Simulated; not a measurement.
## Geometry relaxation, with input and output: C2H5BN (charge +1)

C2H5BN, charge +1, computed with RKS PBE0-D4/def2-TZVP.

Figures and captions count atoms from 1; the log counts them from 0 in places.

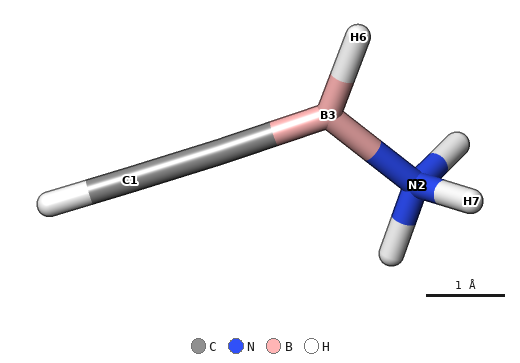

Fig. 1: The input geometry (stick view, seen at a tilt; atoms are numbered from 1 in the order of the input). Bond lengths as drawn: B–C 1.48 Å, B–H 1.21 Å, B–N 1.57 Å, C–C 1.23 Å, C–H 1.09 Å and H–N 1.04 Å.

Input:
```yaml
crystal:
  periodic: [false, false, false]
  atoms:
    - {symbol: C, position_ang: [-1.756966, 0.203459, 1.626528]}
    - {symbol: N, position_ang: [0.738315, -0.431848, -1.081422]}
    - {symbol: B, position_ang: [0.519938, 0.482554, 0.172110]}
    - {symbol: C, position_ang: [-0.727388, 0.317183, 0.954800]}
    - {symbol: H, position_ang: [-2.661113, 0.111188, 2.224883]}
    - {symbol: H, position_ang: [1.421304, 1.257270, 0.374259]}
    - {symbol: H, position_ang: [1.639417, -0.945066, -1.007217]}
    - {symbol: H, position_ang: [0.829777, 0.150503, -1.938323]}
    - {symbol: H, position_ang: [-0.016156, -1.123763, -1.244190]}
basis:
  gaussian: {orbitals: def2-TZVP}
total_charge: 1
hamiltonian: {xc: pbe0, dispersion: d4}
relax: {f_tol: 0.005, max_steps: 200}
```

Machine: 2 threads of Intel Xeon @ 2.50GHz, 11 GiB of memory available, shared host.

Run as:
```bash
dft run in.yaml --threads 2 --pin off --events-out ev --progress --plain --max-ram 4352MiB
```

What the program printed:
```
Functional definition: PBE0
  name "PBE0"
  cite "Adamo & Barone, J. Chem. Phys. 110, 6158 (1999) doi:10.1063/1.478522"
  cite "Perdew, Burke & Ernzerhof, Phys. Rev. Lett. 77, 3865 (1996) doi:10.1103/PhysRevLett.77.3865"
  parent pbe
  parameter a = 0.25
  parameter kappa = 0.804
  parameter beta = 0.06672455060314922
  exchange = (1 - a)*pbe_x(kappa = kappa, mu = beta*pi^2/3) + a*exact_x
  correlation = pbe_c(beta = beta)
904 factors; their error is unknown
mean field evaluation 1: about -4296.8344 eV, gradient 7.9e1 eV
mean field evaluation 2: about -4291.8926 eV, gradient 8.7e1 eV
mean field evaluation 4: about -4309.2631 eV, gradient 1.1e1 eV
mean field evaluation 8: about -4309.5479 eV, gradient 1.4e-1 eV
mean field evaluation 16: about -4309.5441 eV, gradient 8.0e-5 eV
mean field -4309.54413422 eV, -158.3728258185 hartree, gradient 1.3e-5 eV, S^2 0.000000; 0 other end points of the search recorded, 0 dependent functions left out
the calculation of the forces begins
reference -4309.54416287 eV, -158.3728268715 hartree; 14, 14 occupied and 140, 140 virtual orbitals, 904 factors
relax step   1: F+E_penalty+E_count = -4309.63334090 eV  Δ(F+E_penalty+E_count) = +0.000e0 eV  max|allowed force component| = 1.605e0 eV/Å  Δτ_max = 0.0000 Å  (29 SCF iters, accepted)
these checks for a lower state are left out or cut short: starts, cluster_reference, orbital_swaps, neighbouring_geometries, increment
904 factors; their error is unknown
mean field -4309.60025890 eV, -158.3748883625 hartree, gradient 1.2e-5 eV, S^2 0.000000; 0 other end points of the search recorded, 0 dependent functions left out
the calculation of the forces begins
reference -4309.60028739 eV, -158.3748894096 hartree; 14, 14 occupied and 140, 140 virtual orbitals, 904 factors
relax step   2: F+E_penalty+E_count = -4309.69018293 eV  Δ(F+E_penalty+E_count) = -5.684e-2 eV  max|allowed force component| = 1.439e-1 eV/Å  Δτ_max = 0.0469 Å  (34 SCF iters, accepted)
these checks for a lower state are left out or cut short: starts, cluster_reference, orbital_swaps, neighbouring_geometries, increment
904 factors; their error is unknown
mean field evaluation 32: about -4309.6023 eV, gradient 2.6e-5 eV
mean field -4309.60229992 eV, -158.3749633687 hartree, gradient 2.6e-5 eV, S^2 0.000000; 0 other end points of the search recorded, 0 dependent functions left out
the calculation of the forces begins
reference -4309.60232836 eV, -158.3749644137 hartree; 14, 14 occupied and 140, 140 virtual orbitals, 904 factors
relax step   3: F+E_penalty+E_count = -4309.69236591 eV  Δ(F+E_penalty+E_count) = -2.183e-3 eV  max|allowed force component| = 2.200e-2 eV/Å  Δτ_max = 0.0105 Å  (32 SCF iters, accepted)
these checks for a lower state are left out or cut short: starts, cluster_reference, orbital_swaps, neighbouring_geometries, increment
904 factors; their error is unknown
mean field -4309.60232312 eV, -158.3749642214 hartree, gradient 2.6e-5 eV, S^2 0.000000; 0 other end points of the search recorded, 0 dependent functions left out
the calculation of the forces begins
reference -4309.60235156 eV, -158.3749652664 hartree; 14, 14 occupied and 140, 140 virtual orbitals, 904 factors
relax step   4: F+E_penalty+E_count = -4309.69240932 eV  Δ(F+E_penalty+E_count) = -4.341e-5 eV  max|allowed force component| = 1.596e-2 eV/Å  Δτ_max = 0.0034 Å  (32 SCF iters, accepted)
these checks for a lower state are left out or cut short: starts, cluster_reference, orbital_swaps, neighbouring_geometries, increment
904 factors; their error is unknown
mean field -4309.60234769 eV, -158.3749651243 hartree, gradient 2.6e-5 eV, S^2 0.000000; 0 other end points of the search recorded, 0 dependent functions left out
the calculation of the forces begins
reference -4309.60237613 eV, -158.3749661693 hartree; 14, 14 occupied and 140, 140 virtual orbitals, 904 factors
relax step   5: F+E_penalty+E_count = -4309.69244578 eV  Δ(F+E_penalty+E_count) = -3.646e-5 eV  max|allowed force component| = 3.214e-3 eV/Å  Δτ_max = 0.0074 Å  (32 SCF iters, accepted)
these checks for a lower state are left out or cut short: starts, cluster_reference, orbital_swaps, neighbouring_geometries, increment
904 factors; their error is unknown
mean field -4309.60235126 eV, -158.3749652553 hartree, gradient 2.6e-5 eV, S^2 0.000000; 0 other end points of the search recorded, 0 dependent functions left out
the calculation of the forces begins
reference -4309.60237969 eV, -158.3749663003 hartree; 14, 14 occupied and 140, 140 virtual orbitals, 904 factors
relax step   6: F+E_penalty+E_count = -4309.69245815 eV  Δ(F+E_penalty+E_count) = -1.237e-5 eV  max|allowed force component| = 4.543e-3 eV/Å  Δτ_max = 0.0052 Å  (32 SCF iters, accepted)
these checks for a lower state are left out or cut short: starts, cluster_reference, orbital_swaps, neighbouring_geometries, increment
904 factors; their error is unknown
mean field -4309.60235465 eV, -158.3749653800 hartree, gradient 2.6e-5 eV, S^2 0.000000; 0 other end points of the search recorded, 0 dependent functions left out
the calculation of the forces begins
reference -4309.60238309 eV, -158.3749664251 hartree; 14, 14 occupied and 140, 140 virtual orbitals, 904 factors
relax step   7: F+E_penalty+E_count = -4309.69246984 eV  Δ(F+E_penalty+E_count) = -1.169e-5 eV  max|allowed force component| = 2.872e-3 eV/Å  Δτ_max = 0.0086 Å  (32 SCF iters, accepted)
904 factors; their error is unknown
mean field evaluation 64: about -4309.6024 eV, gradient 2.0e-4 eV
```

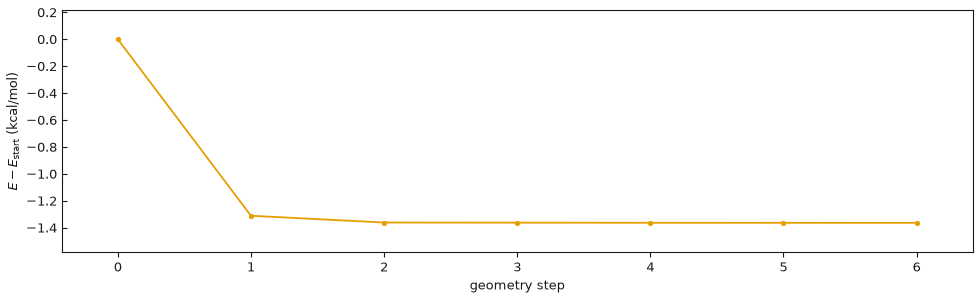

Fig. 2: Progress of the relaxation, step by step (the first geometry is step 0 here and step 1 in the log).

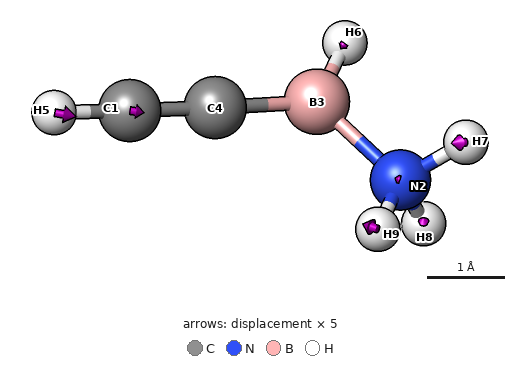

Fig. 3: The starting structure with the displacements as pink arrows, magnified 5 times (ball-and-stick view, seen at a tilt). The two geometries are laid on each other by the best rigid fit. Over 6 geometry steps the energy falls by 1.36 kcal/mol. Largest force component: 1.6 eV/Å at the start, 0.0029 eV/Å at the end. The atom that moves furthest after the best rigid fit is H5 (0.062 Å). Largest moves by element: H 0.062 Å, C 0.041 Å, N 0.017 Å, B 0.011 Å. Among the contacts that change: C1–C4 1.235 → 1.210 Å, B3–H6 1.206 → 1.184 Å, C1–H5 1.088 → 1.071 Å, N2–H9 1.037 → 1.022 Å. (Atoms are counted from 1 in the order of the input.)

```
mean field -4309.60235465 eV, -158.3749653800 hartree, gradient 2.6e-5 eV, S^2 0.000000; 1 other end points of the search recorded, 0 dependent functions left out
the calculation of the forces begins
reference -4309.60238309 eV, -158.3749664251 hartree; 14, 14 occupied and 140, 140 virtual orbitals, 904 factors
Total energy: -4309.69249827 eV, -158.3782780971 hartree
Atom 0 at    -1.727329     0.192873     1.600651 Å, force    -0.000373    -0.001083    -0.000670 eV/Å
Atom 1 at     0.728289    -0.424946    -1.068850 Å, force    -0.000388    -0.000950     0.000551 eV/Å
Atom 2 at     0.520833     0.492832     0.170005 Å, force    -0.001027     0.002872     0.002335 eV/Å
Atom 3 at    -0.717015     0.318163     0.946707 Å, force     0.001134    -0.001266    -0.001842 eV/Å
Atom 4 at    -2.618314     0.089360     2.185524 Å, force     0.001000     0.001208     0.000608 eV/Å
Atom 5 at     1.401896     1.258654     0.366322 Å, force    -0.000405    -0.001069    -0.000823 eV/Å
Atom 6 at     1.599724    -0.957821    -0.981462 Å, force    -0.002609     0.001124    -0.000762 eV/Å
Atom 7 at     0.836101     0.137710    -1.919141 Å, force     0.000344    -0.001372     0.001964 eV/Å
Atom 8 at    -0.037057    -1.085345    -1.218329 Å, force     0.002325     0.000536    -0.001361 eV/Å
Dipole moment:     0.394039    -0.405672    -0.788180 e Å
```

Trajectory as extended XYZ (Å, eV, eV/Å), 7 frames, from step=1 to step=7:
```
9
Properties=species:S:1:pos:R:3:forces:R:3 step=1 energy=-4309.63334
C    -1.7570    0.2035    1.6265    1.4405   0.1633  -0.9358
N     0.7383   -0.4318   -1.0814    0.1045  -0.1956  -0.3326
B     0.5199    0.4826    0.1721    0.1097   0.1576   0.0985
C    -0.7274    0.3172    0.9548   -1.6048  -0.2075   1.0132
H    -2.6611    0.1112    2.2249    0.5166   0.0530  -0.3405
H     1.4213    1.2573    0.3743   -0.3959  -0.3344  -0.0820
H     1.6394   -0.9451   -1.0072   -0.5181   0.2758  -0.0259
H     0.8298    0.1505   -1.9383   -0.0705  -0.3251   0.4802
H    -0.0162   -1.1238   -1.2442    0.4179   0.4129   0.1249
9
Properties=species:S:1:pos:R:3:forces:R:3 step=2 energy=-4309.69018
C    -1.7335    0.1989    1.6037   -0.1143  -0.0121   0.0748
N     0.7303   -0.4278   -1.0710    0.0514  -0.0468  -0.1085
B     0.5196    0.4865    0.1748    0.0508   0.0176  -0.0112
C    -0.7227    0.3153    0.9484    0.0394   0.0054  -0.0258
H    -2.6281    0.1037    2.1924    0.1373   0.0125  -0.0918
H     1.4079    1.2512    0.3764   -0.1073  -0.0900  -0.0249
H     1.6180   -0.9430   -0.9980   -0.1439   0.0781  -0.0003
H     0.8190    0.1437   -1.9226   -0.0213  -0.0863   0.1375
H    -0.0232   -1.1071   -1.2227    0.1080   0.1216   0.0502
9
Properties=species:S:1:pos:R:3:forces:R:3 step=3 energy=-4309.69237
C    -1.7310    0.1974    1.6004   -0.0029  -0.0014   0.0008
N     0.7299   -0.4263   -1.0692    0.0101   0.0051  -0.0043
B     0.5210    0.4864    0.1742   -0.0031  -0.0123  -0.0220
C    -0.7201    0.3147    0.9461    0.0162   0.0053  -0.0025
H    -2.6221    0.1015    2.1858   -0.0084  -0.0027   0.0039
H     1.4042    1.2488    0.3738   -0.0013   0.0014   0.0056
H     1.6120   -0.9429   -0.9959    0.0019  -0.0026   0.0072
H     0.8176    0.1416   -1.9184   -0.0023   0.0059   0.0009
H    -0.0244   -1.0997   -1.2154   -0.0103   0.0012   0.0105
9
Properties=species:S:1:pos:R:3:forces:R:3 step=4 energy=-4309.69241
C    -1.7302    0.1967    1.5998   -0.0001  -0.0012  -0.0017
N     0.7297   -0.4259   -1.0691    0.0015   0.0049  -0.0069
B     0.5209    0.4880    0.1726    0.0057  -0.0160  -0.0016
C    -0.7195    0.3153    0.9452    0.0004   0.0079   0.0031
H    -2.6213    0.0994    2.1853   -0.0027  -0.0019   0.0010
H     1.4047    1.2492    0.3742   -0.0016   0.0059  -0.0004
H     1.6106   -0.9445   -0.9939    0.0009  -0.0012   0.0038
H     0.8189    0.1409   -1.9189    0.0003   0.0012  -0.0014
H    -0.0266   -1.0975   -1.2138   -0.0043   0.0004   0.0041
9
Properties=species:S:1:pos:R:3:forces:R:3 step=5 energy=-4309.69245
C    -1.7291    0.1953    1.6000   -0.0004  -0.0017  -0.0015
N     0.7291   -0.4253   -1.0693    0.0002  -0.0008   0.0027
B     0.5213    0.4893    0.1719    0.0010   0.0031  -0.0032
C    -0.7183    0.3163    0.9459    0.0000   0.0014   0.0024
H    -2.6204    0.0957    2.1849    0.0003  -0.0001   0.0000
H     1.4038    1.2526    0.3717   -0.0008   0.0000  -0.0005
H     1.6067   -0.9488   -0.9892   -0.0003  -0.0029  -0.0018
H     0.8246    0.1394   -1.9198    0.0002   0.0018   0.0030
H    -0.0306   -1.0930   -1.2146   -0.0003  -0.0010  -0.0011
9
Properties=species:S:1:pos:R:3:forces:R:3 step=6 energy=-4309.69246
C    -1.7283    0.1944    1.6001   -0.0006  -0.0017  -0.0012
N     0.7288   -0.4251   -1.0692    0.0001  -0.0013   0.0036
B     0.5213    0.4906    0.1712   -0.0008   0.0045  -0.0001
C    -0.7177    0.3171    0.9462    0.0004   0.0002   0.0009
H    -2.6197    0.0931    2.1849    0.0010   0.0007   0.0002
H     1.4032    1.2550    0.3699   -0.0004  -0.0013  -0.0015
H     1.6041   -0.9522   -0.9863   -0.0015  -0.0014  -0.0022
H     0.8287    0.1387   -1.9197    0.0006   0.0008   0.0021
H    -0.0332   -1.0900   -1.2156    0.0014  -0.0004  -0.0018
9
Properties=species:S:1:pos:R:3:forces:R:3 step=7 energy=-4309.69247
C    -1.7273    0.1929    1.6007   -0.0004  -0.0011  -0.0007
N     0.7283   -0.4249   -1.0689   -0.0004  -0.0009   0.0006
B     0.5208    0.4928    0.1700   -0.0010   0.0029   0.0023
C    -0.7170    0.3182    0.9467    0.0011  -0.0013  -0.0018
H    -2.6183    0.0894    2.1855    0.0010   0.0012   0.0006
H     1.4019    1.2587    0.3663   -0.0004  -0.0011  -0.0008
H     1.5997   -0.9578   -0.9815   -0.0026   0.0011  -0.0008
H     0.8361    0.1377   -1.9191    0.0003  -0.0014   0.0020
H    -0.0371   -1.0853   -1.2183    0.0023   0.0005  -0.0014
```

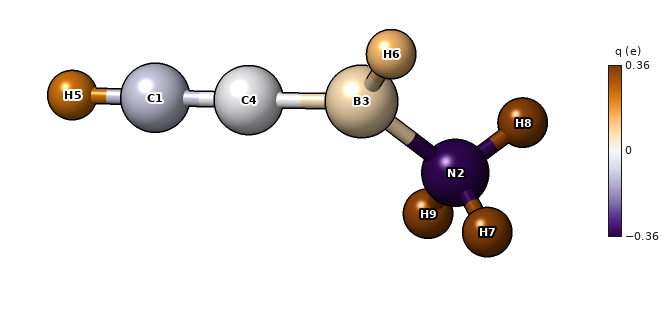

Fig. 4: Mulliken charges, as the colour of each atom (ball-and-stick view, seen at a tilt; atoms are numbered from 1 in the order of the input). By element: C −0.09 to −0.01, N −0.35, B +0.07 and H +0.13 to +0.34 e.

Results in brief:

| quantity | value |
| --- | --- |
| outcome | converged |
| total energy | −4309.6925 eV |
| mean-field energy | −4309.6024 eV |
| dispersion energy | −0.0901 eV |
| SCF solution under orbital rotations | stable |
| largest force (length of the vector) at the end | 0.004 eV/Å |
| wall time | 32 s (CPU time 61 s) |
| peak memory | 0.3 GiB |
